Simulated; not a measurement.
Single-point calculation of Si

The run: single-point calculation of Si (Fd-3m, 2 atoms in the cell). Method and program: DFT, PBE, plane waves, PAW, no spin polarisation.

The structure derives from an entry of the Crystallography Open Database.

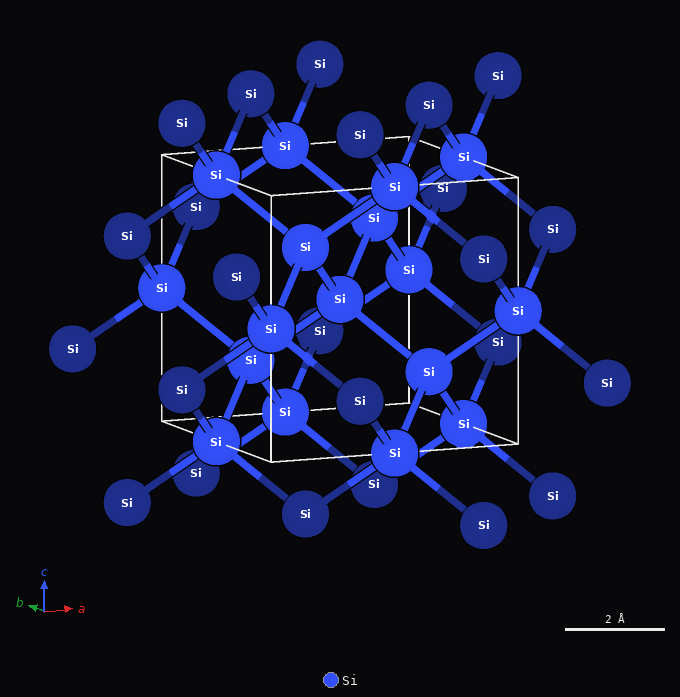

*The structure (ball-and-stick view of the cell 4 times as large as that of the calculation, set on its symmetry axes, seen slightly off an axis; neighbours outside the cell are drawn fainter).*

Near neighbours in the crystal (not all of them lie inside the picture): Si has 4 Si at 2.37 Å.

### The input
```yaml
crystal:
  lattice:
    - [0.0, 2.740823072, 2.740823072]
    - [2.740823072, 0.0, 2.740823072]
    - [2.740823072, 2.740823072, 0.0]
  atoms:
    - { symbol: Si, position: [0.75, 0.75, 0.75] }
    - { symbol: Si, position: [0.5, 0.5, 0.5] }
basis:
  ecutwfc: 420
kpoints:
  mp_grid: { grid: [4, 4, 4] }
  band_path:
    path:
      - [[0.0, 0.0, 0.0], [0.5, 0.0, 0.5], [0.625, 0.25, 0.625]]
      - [[0.375, 0.375, 0.75], [0.0, 0.0, 0.0], [0.5, 0.5, 0.5], [0.5, 0.25, 0.75], [0.5, 0.0, 0.5]]
    npoints: 14
hamiltonian:
  xc: pbe
scf:
  occupations: { method: fixed }
  n_extra_bands: 6
output:
  forces: true
  stress: true
  eigenvalues: true
  populations: true
  dos: { projected: true, de: 0.02, nscf_kmesh: { grid: [6, 6, 6] } }
  bader: true
  write_density: true
  write_potential: true
  elf: true
  volumetric_format: npy
```

Command:
```bash
dft run input.yaml --threads 1 --pin off --max-ram 2560MiB --backend cpu --events-out ev --progress --plain --runs-dir out
```

### The program's output
```
scf.n_extra_bands = 6 over 4 filled bands (N_el = 8.0): the run solves 10 bands
Engine: dft, x86_64-unknown-linux-gnu
Pseudopotentials: kind: paw
Pseudopotential: Si, paw, valence charge 4, recommended cutoff 420 eV (normal), Si.paw
Functional definition: PBE
  parameter kappa = 0.804
  parameter beta = 0.06672455060314922
  exchange = pbe_x(kappa = kappa, mu = beta*pi^2/3)
  correlation = pbe_c(beta = beta)
Crystal: 2 atoms, lattice volume = 41.179 Å³
Basis set: ecut = 420 eV, 821 PW (Γ), exchange–correlation on 54×54×54 points (8 copies of the dense FFT grid, shifted against one another)
Bands: 10, of which v1, the nominal top of the filled ones, is band 4 counted from 1 (3 counted from 0)
Symmetry: 48 space group operations
Space group: Fd-3m (ITA 227), of the structure as read, at distance tolerance 3.5e-5 Å
k-points: 8 of 64
Non-local potential: Si, projectors of the file, l = 0: 2, l = 1: 2, l = 2: 2
PAW form: soft (Blöchl's): semilocal exchange-correlation on the pseudo side does not see the compensation charge
PAW one-centre angular grid: Si, 110 points (default); XC on 64 Gauss nodes
Initial density: superposition of atomic densities (neutral atoms: chi_scale 0, normalization atom), corrected by the library's trained network
Initial wavefunctions: pseudopotential atomic-orbital guess
Functional: x = pbe(κ = 0.804, μ = 0.2195149727645171), c = pbe(β = 0.06672455060314922)
SCF iter   1: F=—  HF=-1271.435888 eV  |F-HF|=—  |Δ(HF+E_count)|=         —  Δρ=1.36e-3  dr2=1.27e-3  ethr=1.77e-3  ⟨swp⟩=4.0  Hψ=506  notcnv=0  defer=28
preconditioner: auto → none  [insulator: Δε(μ)=0.760 eV  Ē_g=10.924 eV  n_scr=8 (ndim 8)  ℏωp=16.4 eV  f_vac=0.000  ε∞_Penn≈3.2]
SCF iter   2: F=—  HF=-1271.435938 eV  |F-HF|=—  |Δ(HF+E_count)|=   5.08e-5  Δρ=6.28e-4  dr2=2.28e-4  ethr=1.59e-5  ⟨swp⟩=2.1  Hψ=190  notcnv=0  defer=29
SCF iter   3: F=—  HF=-1271.435949 eV  |F-HF|=—  |Δ(HF+E_count)|=   1.05e-5  Δρ=9.89e-5  dr2=3.13e-6  ethr=2.85e-6  ⟨swp⟩=2.5  Hψ=115  notcnv=0  defer=29
SCF iter   4: F=—  HF=-1271.435944 eV  |F-HF|=—  |Δ(HF+E_count)|=   4.93e-6  Δρ=2.58e-5  dr2=1.73e-7  ethr=3.91e-8  ⟨swp⟩=2.5  Hψ=93  notcnv=0  defer=18
iter 5 did not close the SCF: its close was put off for the readings that it lacked (scf_convergence_deferred on its scf_iter line)
SCF iter   5: F=-1271.435945 eV  HF=-1271.435945 eV  |F-HF|=9.01e-9  |Δ(HF+E_count)|=   6.17e-7  Δρ=3.90e-6  dr2=3.61e-9  ethr=2.16e-9  ⟨swp⟩=2.0  Hψ=97  notcnv=0  defer=18
SCF iter   6: F=-1271.435945 eV  HF=-1271.435945 eV  |F-HF|=2.30e-11  |Δ(HF+E_count)|=   1.06e-8  Δρ=7.07e-7  dr2=1.25e-10  ethr=4.51e-11  ⟨swp⟩=10.2  Hψ=639  notcnv=0
SCF 1 converged in 6 iterations: F = -1271.435945 eV  dr2 = 1.25e-10
  greatest PAW one-centre occupation: 0.624 electrons in one spin orbital (limit 2), on the Si atom at site 1 (counted from 0), in its partial waves of l = 0
NSCF: frozen V_eff on 86 k-points
NSCF: frozen V_eff on 16 k-points
SCF converged after 6 iterations
Free energy (F): -1271.435945 eV
Harris-Foulkes:  -1271.435945 eV  (|F-HF|=2.30e-11)
Internal energy: -1271.435945 eV  (E = F + TS)
E sigma→0 (E₀):  -1271.435945 eV
Fermi energy:    5.981948 eV
--- Per-component energies (eV) ---
  E_band       = 8.115453
  E_kinetic    = 80.545049
  E_local      = -57.002477  (includes V_loc(G=0)·N_el)
  E_nonlocal   = 51.548814
  E_hartree    = 15.574896
  E_xc         = -110.063427
  E_vxc        = -93.098044  (∫ρ·V_xc dr)
  E_paw        = -1025.630962  (= ΣΔE_a)
  E_vpaw       = -5.027735  (= ΣTr[D̂ρ^β])
  E_aug_tail   = 0.000013  (compensation charges beyond the density's cutoff)
  E_ewald      = -226.407849
  E_smearing   = -0.000000  (= −TS)
  E_closure    = 0.000000  (closes the sum)
  Σ components = -1271.435945   (vs F -1271.435945, Δ=0.00e0)
--- Forces (eV/Å), atoms counted from 1 ---
  atom   1  Si     0.00000000     0.00000000     0.00000000
  atom   2  Si     0.00000000    -0.00000000    -0.00000000
  max |Σ_I F_I| component: 2.22e-16 eV/Å
--- Stress (GPa, compression-positive) ---
        0.008548      -0.000000      -0.000000
        0.000000       0.008548      -0.000000
       -0.000000      -0.000000       0.008548
  P = ⅓ Tr σ = 0.0085 GPa (0.085 kbar)
--- Band table (eV; the first three rows and the last of 8) ---
  k-point 0: bands = ["-5.7971", "5.9819", "5.9819", "5.9819", "8.5132", "8.5132", "8.5132", "9.0299", "13.6639", "13.6639"]
  k-point 1: bands = ["-5.0165", "2.0993", "5.2367", "5.2367", "7.9036", "9.4458", "9.4458", "12.6706", "13.1432", "13.1432"]
  k-point 2: bands = ["-3.5333", "-0.8668", "4.8038", "4.8038", "7.4125", "9.3113", "9.3113", "13.6565", "16.4381", "16.4381"]
  k-point 7: bands = ["-1.5983", "-1.5983", "2.2356", "2.2356", "10.2416", "10.2416", "10.8691", "10.8691", "16.3778", "16.3778"]
--- Löwdin populations: 2 sites ---
  site symbol       q [e]
     0     Si      3.9639
     1     Si      3.9639
  spilling = 0.009015 (of n_electrons = 8.000000)
--- Bader charges: 2 sites ---
  site symbol  charge [e]  shift [e]
     0     Si      0.0001     0.0000
     1     Si     -0.0001     0.0000
  estimated error of the sums over rays = 1.0e-4 e
```

### File bader_charges.tsv
```
# site	symbol	x_ang	y_ang	z_ang	partial_charge_e	electrons	volume_ang3	relative_density_drop	shared_charge_e	partial_wave_shift_e
# quadrature_error_electrons = 1.0e-4
0	Si	4.1112	4.1112	4.1112	0.00006	13.99994	20.59	-	0.00006	0.00001
1	Si	2.7408	2.7408	2.7408	-0.00006	14.00006	20.59	-	-0.00006	0.00001
```

### Key numbers

```tsv
quantity	value
outcome	converged
space group (tolerance 0.01 Å)	Fd-3m (227)
electrons treated	8
free energy	−1271.4359 eV
Fermi energy	5.982 eV
gap on the k-point mesh	0.75 eV
gap on the band path	0.61 eV
pressure	0.01 GPa
largest force (length of the vector)	under 0.001 eV/Å
hardware	1 thread of AMD EPYC (Zen 3), 192 GiB of memory available, shared host
wall time	38 s
peak memory	0.32 GiB
```

### Notes

These settings are looser than, or depart from, a standard set-up, so the numbers are not reference values for this system.
